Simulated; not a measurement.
CH3FMgSi: single-point calculation

System: CH3FMgSi.
Method: RKS B3LYP-D4/def2-TZVPP.

The geometry comes from this level: PBE0-D4/def2-TZVP.

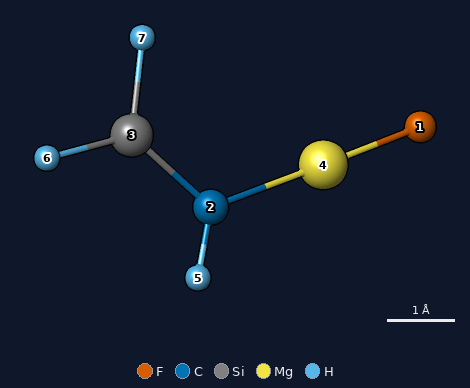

Figure 1. The structure as given in the input (ball-and-stick view, seen at a tilt; atoms are numbered from 1 in the order of the input). Sticks mark near contacts.

## Summary

```json
{"quantity": "outcome", "value": "converged"}
{"quantity": "total energy", "value": "−17128.5012 eV"}
{"quantity": "mean-field energy", "value": "−17128.2859 eV"}
{"quantity": "dispersion energy", "value": "−0.2152 eV"}
{"quantity": "SCF solution under orbital rotations", "value": "stable"}
{"quantity": "hardware", "value": "2 threads of Intel Xeon @ 2.50GHz, 11 GiB of memory available, shared host"}
{"quantity": "wall time", "value": "3.8 s (CPU time 7.2 s)"}
{"quantity": "peak memory", "value": "0.29 GiB"}
```

## The input
```yaml
crystal:
  periodic: [false, false, false]
  atoms:
    - {symbol: F, position_ang: [-1.174831, 0.124901, -3.909774]}
    - {symbol: C, position_ang: [0.133566, -0.273526, -0.380953]}
    - {symbol: Si, position_ang: [-0.220406, 0.852163, 0.842188]}
    - {symbol: Mg, position_ang: [-0.562430, -0.068977, -2.274296]}
    - {symbol: H, position_ang: [0.758597, -1.120450, -0.097851]}
    - {symbol: H, position_ang: [0.226527, 0.812097, 2.258546]}
    - {symbol: H, position_ang: [-1.062246, 2.042781, 0.565527]}
basis:
  gaussian: {orbitals: def2-TZVPP}
hamiltonian: {xc: {name: B3LYP}, dispersion: d4}
```

Run as:
```bash
dft run in.yaml --threads 2 --pin off --events-out ev --progress --plain --max-ram 4352MiB
```

## The program's output
```
Functional definition: B3LYP
  name "B3LYP"
  cite "Stephens, Devlin, Chabalowski & Frisch, J. Phys. Chem. 98, 11623 (1994) doi:10.1021/j100096a001"
  cite "Becke, Phys. Rev. A 38, 3098 (1988) doi:10.1103/PhysRevA.38.3098"
  cite "Lee, Yang & Parr, Phys. Rev. B 37, 785 (1988) doi:10.1103/PhysRevB.37.785"
  cite "Vosko, Wilk & Nusair, Can. J. Phys. 58, 1200 (1980) doi:10.1139/p80-159"
  parameter a0 = 0.2
  parameter ax = 0.72
  parameter ac = 0.81
  exchange = (1 - a0 - ax)*slater_x + ax*b88_x + a0*exact_x
  correlation = (1 - ac)*vwn_rpa_c + ac*lyp_c
1092 factors; their error is unknown
mean field evaluation 1: about -17112.6994 eV, gradient 8.4e1 eV
mean field evaluation 2: about -17061.5945 eV, gradient 1.5e2 eV
mean field evaluation 4: about -17128.1444 eV, gradient 6.5e0 eV
mean field evaluation 8: about -17128.2514 eV, gradient 2.6e-1 eV
mean field evaluation 16: about -17128.2857 eV, gradient 4.5e-5 eV
mean field -17128.28565485 eV, -629.4528878466 hartree, gradient 4.5e-5 eV, S^2 0.000000; 0 other end points of the search recorded, 0 dependent functions left out
reference -17128.28593281 eV, -629.4528980614 hartree; 22, 22 occupied and 156, 156 virtual orbitals, 1092 factors
Total energy: -17128.50115467 eV, -629.4608073192 hartree
```
